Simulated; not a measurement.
**AlClO (Pmmn):H_i (+1), local modes and isotope shifts**

Which modes are local to H_i in AlClO (Pmmn), and how do they shift with mass?

Program: an electronic-structure code. Level of theory: plane-wave PAW DFT, PBEsol; finite-displacement force constants among the atoms nearest to a defect, the others at rest. Results are calculated unless marked as measured.

**1. Starting point**

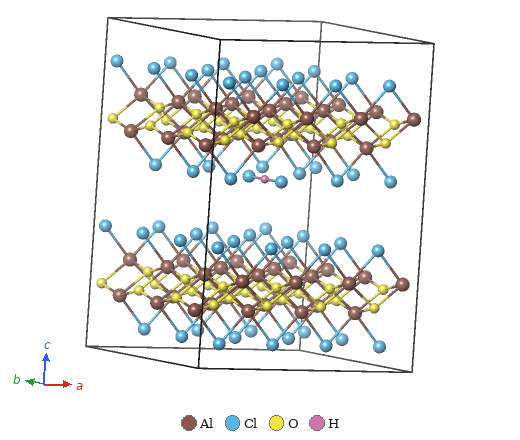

The cell as given, slightly off an axis (aluminium brown, chlorine blue, oxygen yellow, hydrogen pink). Some periodic images of atoms are drawn too.

The cell holds 145 atoms: 48 Al, 48 Cl, 48 O and 1 H. Its edges and angles: a = 12.555 Å, b = 10.914 Å, c = 16.575 Å, α = 90.0°, β = 90.0°, γ = 90.0°. It derives from AlClO (space group Pmmn). Nearest the centre at fractional (0.571, 0.667, 0.283): Cl99 at 1.32 Å, H145 at 2.22 Å, Cl135 at 2.51 Å, Cl88 at 2.92 Å, Al97 at 2.93 Å, Cl100 at 2.95 Å, Cl87 at 3.64 Å, O101 at 3.72 Å. The cell carries charge +1.

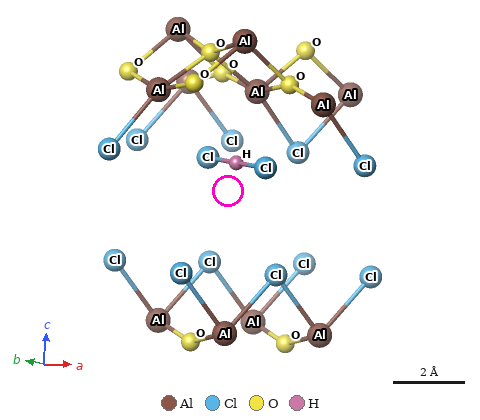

The atoms within 5 Å of the centre. A ring marks the centre wherever it is empty.

The cell's shortest repeat is 10.9 Å.

**2. Vibrational modes, charge +1**

Displacing only the atoms next to the defect is far cheaper than the whole cell and serves for modes that stay there; each atom costs up to six self-consistent solves.

The 5 atoms nearest to the defect's light atom are displaced in turn, the others stay at rest.

phon.qp1/input.yaml reads:

```yaml
crystal:
  lattice:
    - [12.55540489, 0.0, 0.0]
    - [0.0, 10.91360118, 0.0]
    - [0.0, 0.0, 16.57495399]
  atoms:
    - { symbol: Al, position: [0.12541860021, 0.00038334747, 0.44973415352] }
    - { symbol: Al, position: [0.00033015259, 0.16867910171, 0.04884567007] }
[... 34 atom lines left out ...]
    - { symbol: Al, position: [0.37526788549, 0.00039552004, 0.44853770337] }
[... 11 atom lines left out ...]
    - { symbol: Al, position: [0.37119496471, 0.3341162753, 0.45350773734] }
[... 2 atom lines left out ...]
    - { symbol: Cl, position: [0.37541958249, 0.5020287986, 0.1503208624] }
    - { symbol: O, position: [0.37485056554, 0.50039049986, 0.47645819205] }
[... 7 atom lines left out ...]
    - { symbol: Al, position: [0.37076692551, 0.66656127247, 0.45393372163] }
[... 1 atom line left out ...]
    - { symbol: Cl, position: [0.25188332791, 0.66789873651, 0.3506073992] }
    - { symbol: Cl, position: [0.37535974098, 0.83535834086, 0.15024839736] }
    - { symbol: O, position: [0.376594679, 0.83277665855, 0.47434530184] }
[... 7 atom lines left out ...]
    - { symbol: Al, position: [0.62647632632, 0.00039657212, 0.44851635637] }
[... 1 atom line left out ...]
    - { symbol: Cl, position: [0.50087202749, 0.00021252742, 0.34726827079] }
[... 9 atom lines left out ...]
    - { symbol: Al, position: [0.63056940261, 0.33409780955, 0.45350165957] }
    - { symbol: Al, position: [0.50032286448, 0.50203512216, 0.04841584898] }
    - { symbol: Cl, position: [0.50089248287, 0.35554374989, 0.34234737343] }
    - { symbol: Cl, position: [0.62523898088, 0.50204073347, 0.15032467654] }
    - { symbol: O, position: [0.62689524472, 0.50040552473, 0.47643161892] }
[... 2 atom lines left out ...]
    - { symbol: Al, position: [0.50087596595, 0.50025861228, 0.54961180818] }
[... 4 atom lines left out ...]
    - { symbol: Al, position: [0.63097392759, 0.66656892417, 0.45385200932] }
    - { symbol: Al, position: [0.50032319402, 0.83543145022, 0.04877283023] }
    - { symbol: Cl, position: [0.50093381288, 0.64393746319, 0.34098536855] }
    - { symbol: Cl, position: [0.62529420843, 0.83536662071, 0.15026643786] }
    - { symbol: O, position: [0.62513922373, 0.83275916035, 0.47433613596] }
    - { symbol: O, position: [0.50032016881, 0.66868421105, 0.02284658284] }
[... 1 atom line left out ...]
    - { symbol: Al, position: [0.5008704424, 0.83461420052, 0.54775297069] }
[... 3 atom lines left out ...]
    - { symbol: O, position: [0.5008474188, 0.66652167186, 0.51935385189] }
[... 2 atom lines left out ...]
    - { symbol: Cl, position: [0.75150033459, 0.00043519274, 0.34851740344] }
[... 10 atom lines left out ...]
    - { symbol: Al, position: [0.75076359459, 0.50203601589, 0.04856488451] }
    - { symbol: Cl, position: [0.7500573277, 0.33306845019, 0.35043707132] }
    - { symbol: Cl, position: [0.87526976598, 0.50205852076, 0.15009033336] }
[... 8 atom lines left out ...]
    - { symbol: Al, position: [0.87720326127, 0.66714853923, 0.45137465991] }
    - { symbol: Al, position: [0.75049873414, 0.83540876668, 0.04882770424] }
    - { symbol: Cl, position: [0.74989986213, 0.66792372494, 0.35055641266] }
    - { symbol: Cl, position: [0.87532270863, 0.83532274835, 0.15014922105] }
[... 1 atom line left out ...]
    - { symbol: O, position: [0.75035500287, 0.66867855896, 0.02274452967] }
[... 5 atom lines left out ...]
    - { symbol: O, position: [0.75147165289, 0.66727308001, 0.52520946907] }
    - { symbol: H, position: [0.50094887351, 0.50233392345, 0.34107489293] }
  host:
    repeats: [4, 3, 2]
    atoms:
      - { symbol: Al, position: [0.5, 0.0, 0.90070797] }
      - { symbol: Al, position: [0.0, 0.5, 0.09929203] }
      - { symbol: Cl, position: [0.0, 0.0, 0.69836152] }
      - { symbol: Cl, position: [0.5, 0.5, 0.30163848] }
      - { symbol: O, position: [0.5, 0.5, 0.95323127] }
      - { symbol: O, position: [0.0, 0.0, 0.04676873] }
total_charge: 1
basis:
  ecutwfc: 420
  xc_grid: 2
hamiltonian:
  xc: pbesol
kpoints:
  mp_grid: { grid: [1, 1, 1] }
scf:
  occupations: { method: fermi_dirac, width: 0.01 }
  max_iter: 80
output: {}
checkpoint:
  read: "../qp1.relax_smeared.run"
  write: "../phon.qp1.run"
  compress: false
  write_wavefunctions: false
  write_every: 100000
phonons:
  supercell: [1, 1, 1]
  displaced_sites: [52, 86, 88, 98, 144]
```

Launch:

```console
$ dft run input.yaml --threads 4 --pin off --max-ram 7536MiB --backend cpu --events-out ev --progress --plain --runs-dir out
```

Numbers of over 12 decimals in the logs are rounded to 6 here.

Log:

```text
[... repeated set-up lines and file paths are left out, and long positions are rounded to six places ...]
Engine: dft, x86_64-unknown-linux-gnu
Pseudopotentials: kind: paw
Pseudopotential: Al, paw, valence charge 3, recommended cutoff 420 eV (normal), Al.paw
Pseudopotential: Cl, paw, valence charge 7, recommended cutoff 420 eV (normal), Cl.paw
Pseudopotential: O, paw, valence charge 6, recommended cutoff 420 eV (normal), O.paw
Pseudopotential: H, paw, valence charge 1, recommended cutoff 420 eV (normal), H.paw
Functional definition: PBEsol
  exchange = pbesol_x
  correlation = pbesol_c
Crystal: 145 atoms, lattice volume = 2271.178 Å³
Basis set: ecut = 420 eV, 44383 PW (Γ), exchange–correlation on 180×150×240 points (8 copies of the dense FFT grid, shifted against one another)
Bands: 529, of which v1, the nominal top of the filled ones, is band 384 counted from 1 (383 counted from 0)
Symmetry: 1 space group operations
k-points: 1
Non-local potential: Al, projectors of the file, l = 0: 2, l = 1: 2, l = 2: 1
Non-local potential: Cl, projectors of the file, l = 0: 2, l = 1: 2, l = 2: 2
Non-local potential: O, projectors of the file, l = 0: 2, l = 1: 2, l = 2: 1
Non-local potential: H, projectors of the file, l = 0: 2, l = 1: 1
PAW form: soft (Blöchl's): semilocal exchange-correlation on the pseudo side does not see the compensation charge
PAW frozen core: Al, regenerated for the run's functional, and the local potential with it (the file was generated under x = pbe(κ = 0.804, μ = 0.219515), c = pbe(β = 0.066725))
PAW frozen core: Cl, regenerated for the run's functional, and the local potential with it (the file was generated under x = pbe(κ = 0.804, μ = 0.219515), c = pbe(β = 0.066725))
PAW frozen core: O, regenerated for the run's functional, and the local potential with it (the file was generated under x = pbe(κ = 0.804, μ = 0.219515), c = pbe(β = 0.066725))
PAW one-centre angular grid: Al, 110 points (default); XC on 64 Gauss nodes
PAW one-centre angular grid: Cl, 110 points (default); XC on 64 Gauss nodes
PAW one-centre angular grid: O, 110 points (default); XC on 64 Gauss nodes
PAW one-centre angular grid: H, 110 points (default); XC on 64 Gauss nodes
Initial density: read from a saved state, or passed on in memory by an earlier SCF of this step, an earlier step, the calling program or the single point that the run made first
Stability of the state it starts from, as read at its close in the unpolarized treatment: not read negative (Ritz values of 1 − χ₀K, real part plus size of imaginary part, from 1.0 to 1.2, by its mixing steps under no symmetry)
Initial wavefunctions: those read from a saved state, or passed on in memory by an earlier step or the calling program
Functional: x = pbesol(κ = 0.804, μ = 0.123457), c = pbesol(β = 0.046)
iter 1 solved again at ethr=4.68e-12 eV; its pass at ethr=3.10e-3 eV (dr2=3.60e-8 eV) is discarded
SCF iter   1: F=—  HF=-103260.107516 eV  |F-HF|=—  |Δ(HF+E_count)|=         —  Δρ=1.42e-6  dr2=3.58e-8  ethr=4.68e-12  ⟨swp⟩=3.0  Hψ=1474  notcnv=0
preconditioner: auto → Resta (q_TF=auto, 2.277 Å⁻¹)  ε∞=3.2  [insulator: Δε(μ)=5.183 eV  Ē_g=14.465 eV  σ=0.010 eV  W_gap=1.00  n_scr=442 (ndim 8)  ℏωp=21.6 eV  f_vac=0.105  D(μ)=0.00/eV (n_scr^D=0)  ε∞_Penn≈3.2]
SCF iter   2: F=—  HF=-103260.107516 eV  |F-HF|=—  |Δ(HF+E_count)|=   2.11e-9  Δρ=4.34e-7  dr2=4.35e-9  ethr=4.67e-12  ⟨swp⟩=2.0  Hψ=873  notcnv=0
SCF iter   3: F=—  HF=-103260.107516 eV  |F-HF|=—  |Δ(HF+E_count)|=   1.85e-9  Δρ=2.24e-7  dr2=1.54e-9  ethr=1.00e-12  ⟨swp⟩=2.0  Hψ=729  notcnv=0
SCF iter   4: F=—  HF=-103260.107516 eV  |F-HF|=—  |Δ(HF+E_count)|=   2.72e-9  Δρ=1.24e-7  dr2=3.03e-10  ethr=1.00e-12  ⟨swp⟩=2.0  Hψ=731  notcnv=0
SCF iter   5: F=-103260.107516 eV  HF=-103260.107516 eV  |F-HF|=2.91e-11  |Δ(HF+E_count)|=  4.37e-11  Δρ=2.13e-8  dr2=1.13e-11  ethr=1.00e-12  ⟨swp⟩=4.0  Hψ=1656  notcnv=0
[...]
SCF 8 converged in 9 iterations: F = -103260.107496 eV  dr2 = 2.19e-12
[...]
SCF 9 converged in 10 iterations: F = -103260.107501 eV  dr2 = 4.71e-13
[...]
SCF 10 converged in 9 iterations: F = -103260.107498 eV  dr2 = 2.27e-12
[...]
SCF 11 converged in 10 iterations: F = -103260.107486 eV  dr2 = 4.50e-13
[...]
SCF 12 converged in 9 iterations: F = -103260.107495 eV  dr2 = 3.00e-12
[...]
SCF 13 converged in 10 iterations: F = -103260.107500 eV  dr2 = 4.05e-13
[...]
SCF 14 converged in 9 iterations: F = -103260.107492 eV  dr2 = 2.29e-12
[...]
SCF 27 converged in 10 iterations: F = -103260.107494 eV  dr2 = 6.74e-13
[...]
eigensolver tolerance schedule calibrated: the retry pair's looser diagonalisation under-reported the residual by θ = 0.66 (0.11/decade); [...]
[...]
SCF 28 converged in 9 iterations: F = -103260.107428 eV  dr2 = 2.45e-12
[...]
SCF 29 converged in 10 iterations: F = -103260.107432 eV  dr2 = 1.98e-13
[...]
SCF 30 converged in 9 iterations: F = -103260.107485 eV  dr2 = 2.28e-12
[...]
SCF 31 converged in 10 iterations: F = -103260.107480 eV  dr2 = 5.39e-13
SCF converged after 5 iterations
Free energy (F): -103260.107516 eV
Harris-Foulkes:  -103260.107516 eV  (|F-HF|=2.91e-11)
Internal energy: -103260.107516 eV  (E = F + TS)
E sigma→0 (E₀):  -103260.107516 eV
Fermi energy:    5.949883 eV
--- Per-component energies (eV) ---
  E_band       = -2083.163621
  E_kinetic    = 17563.634433
  E_local      = -47689.213349  (includes V_loc(G=0)·N_el)
  E_nonlocal   = 4140.685975
  E_hartree    = 18763.957277
  E_xc         = -10572.985362
  E_vxc        = -11846.660834  (∫ρ·V_xc dr)
  E_paw        = -59964.325551  (= ΣΔE_a)
  E_vpaw       = -1779.647545  (= ΣTr[D̂ρ^β])
  E_aug_tail   = 0.123105  (compensation charges beyond the density's cutoff)
  E_ewald      = -25508.361280
  E_core_change = 6.377234  (= ΣΔE_core)
  E_smearing   = -0.000000  (= −TS)
  E_closure    = -0.000000  (closes the sum)
  E_deformation_potential = 12.022658  (in the stress; not in F)
  Σ components = -103260.107516   (vs F -103260.107516, Δ=0.00e0)
--- Forces (eV/Å), atoms counted from 1 ---
  atom   1  Al    -0.00011756     0.00240488    -0.00135734
  atom   2  Al    -0.00048581     0.00109843    -0.00150396
  [... 49 atoms left out ...]
  atom  52  Cl     0.00077331    -0.00051374     0.00140899
  [... 34 atoms left out ...]
  atom  87  Cl    -0.00102538     0.00244069    -0.00102401
  atom  88  Cl    -0.00101295    -0.00071810     0.00159716
  atom  89  O     -0.00493019    -0.00092105     0.00093276
  [... 7 atoms left out ...]
  atom  97  Al     0.00194001     0.00209423     0.00195337
  [... 1 atom left out ...]
  atom  99  Cl    -0.00257891     0.00030866     0.00178342
  atom 100  Cl     0.00043825    -0.00011535     0.00017602
  atom 101  O      0.00112813     0.00146765     0.00115048
  [... 33 atoms left out ...]
  atom 135  Cl     0.00150077    -0.00162073    -0.00052479
  [... 9 atoms left out ...]
  atom 145  H     -0.00094422    -0.00338915    -0.00003837
  max |Σ_I F_I| component: 2.03e-4 eV/Å
--- Band table (eV) ---
  k-point 0: bands = ["-16.1868", "-15.7410", "-15.7382", "-15.6131", [... 521 left out ...] "13.5066", "13.5133", "13.5562", "13.5587"]
--- Phonons: 30 displaced members + reference (amplitude 0.0025 Å, Σ member SCF iterations 285) ---
  symmetry images taken by strict's conditions (phonons.symmetry_images: auto; settled by no image being taken that strict refuses)
  force constants formed among 5 of 145 sites (O 52, Cl 86, O 88, Cl 98, H 144); the other 140 at rest. The modes move the named sites alone.
  the frequencies, the zero-point energy and the sums are of the block with the acoustic sum rule laid on its rows. Row sums over every site: 1.9e-4 eV/Å² at the most
  transpose residual: 3.1e-5 eV/Å²
  largest component of a force at the reference: 4.9e-3 eV/Å on a named site, 8.4e-3 eV/Å on a site at rest
  frequencies among the named sites at Γ of the cell (cm⁻¹): 98.92 157.19 189.59 200.21 200.66 321.06 403.18 430.19 431.03 454.34 677.99 684.24 813.90 841.87 998.94
  unstable modes among the named sites: 0
  frequencies as built, with no sum rule (cm⁻¹): 98.92 157.19 189.59 200.21 200.65 321.06 403.18 430.19 431.02 454.34 677.99 684.24 813.90 841.89 998.94
  zero-point energy: 0.427950 eV/cell   skipped modes (ω ≤ 0): 0
  not written: the harmonic force-constant file, the file of eigenvectors (these modes' are written with the force constants), the density of states and the dispersion, which are of every site
```

Wall time 9.9 min (4 threads of AMD EPYC 9R14 (Zen 4), shared host); peak memory 3.6 GiB.

Reading the cycles: dr2 is the Hartree energy of the density residual (eV), the measure of convergence; HF is the Harris–Foulkes estimate of the energy, which meets the free energy F at convergence.

Frequencies (cm⁻¹): 99, 157, 190, 200, 201, 321, 403, 430, 431, 454, 678, 684, 814, 842, 999.

The highest modes, neighbours within 0.3 cm⁻¹ together, with the atoms that hold the largest share of the mass-weighted motion:

```csv
mode (cm⁻¹),modes,mostly on,share
999,1,H145,0.95
842,1,H145,0.98
814,1,H145,0.98
684,1,2 O atoms,0.97
678,1,2 O atoms,1.00
454,1,2 O atoms,1.00
431,1,2 O atoms,1.00
430,1,2 O atoms,0.98
403,1,2 O atoms,0.99
321,1,2 Cl atoms,0.98
201,1,2 Cl atoms,0.98
200,1,2 Cl atoms,1.00
```

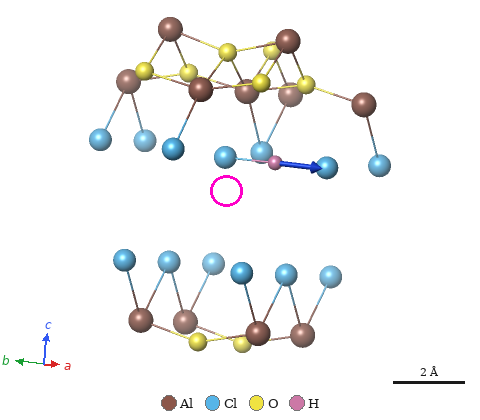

Displacements in the mode at 999 cm⁻¹; arrows are exaggerated. A ring marks the centre wherever it is empty.

The same force constants with one atom's mass changed (harmonic; one of equivalent atoms and modes; a selection: the three modes with most weight on each atom were tried, and rows pass where the shift fits the atom's share). 0.113 u is the muon, whose zero-point motion makes the harmonic value poor.

```
atom  mass (u)  new mass (u)  mode (cm⁻¹)  with the new mass (cm⁻¹)  old over new
Cl99    35.450        36.966          321                       318         1.010
Cl87    35.450        36.966          201                       198         1.013
Cl99    35.450        36.966          190                       186         1.017
Cl99    35.450        36.966          157                       155         1.014
Cl87    35.450        36.966           99                        98         1.010
H145     1.008         0.113          842                      2493         0.338
H145     1.008         0.113          814                      2410         0.338
H145     1.008         2.014          999                       744         1.342
H145     1.008         2.014          842                       601         1.401
H145     1.008         2.014          814                       581         1.401
H145     1.008         3.016          842                       497         1.693
H145     1.008         3.016          814                       480         1.695
```

**3. Summary of results**

```json
{
  "atoms displaced": "5",
  "highest modes": "999, 842, 814, 684 cm⁻¹",
  "highest mode lies on": "H145, share 0.95"
}
```

In words: The highest mode among the displaced atoms lies at 999 cm⁻¹, with a share of 0.95 on H145. More than 3 % above the host's highest zone-centre mode (784 cm⁻¹, from a linear-response run of the host's unit cell, which may be at another functional or a lower cutoff, so it is good to some per cent) lie 999 cm⁻¹ (H145), 842 cm⁻¹ (H145), 814 cm⁻¹ (H145). A mode above the host's spectrum can't spread into the crystal, and holding atoms can only lower the highest mode, so that one is local unless the host has higher modes off the zone centre. In the relaxed cell the nearest neighbours of H145 are Cl99 at 1.55 Å, Cl87 at 1.60 Å and O89 at 2.74 Å. Deuterium moves the 999 cm⁻¹ mode to 744 cm⁻¹, a ratio of 1.342 against √2 = 1.414 for a hydrogen on a fixed wall. The deuterium mode falls into the host's spectrum, where it can mix. Limits: harmonic modes at zero temperature, the far atoms held, one cell of 145 atoms sampled at the zone centre, and PBEsol's own bond lengths, which move frequencies by a few per cent.

[Logs are printed without paths, hosts, clocks, repeated set-up lines and the standing remarks that a program may print on its own settings, such as how far it seeks lower states.]

[Hosts, paths, dates, database ids (printed as entryN), source tags and the programs' standing remarks are cut or masked in the printed files.]

[For some hosts the program warned that the k-mesh of the response run may be too coarse for force constants and the static dielectric constant; such warnings are not shown here.]
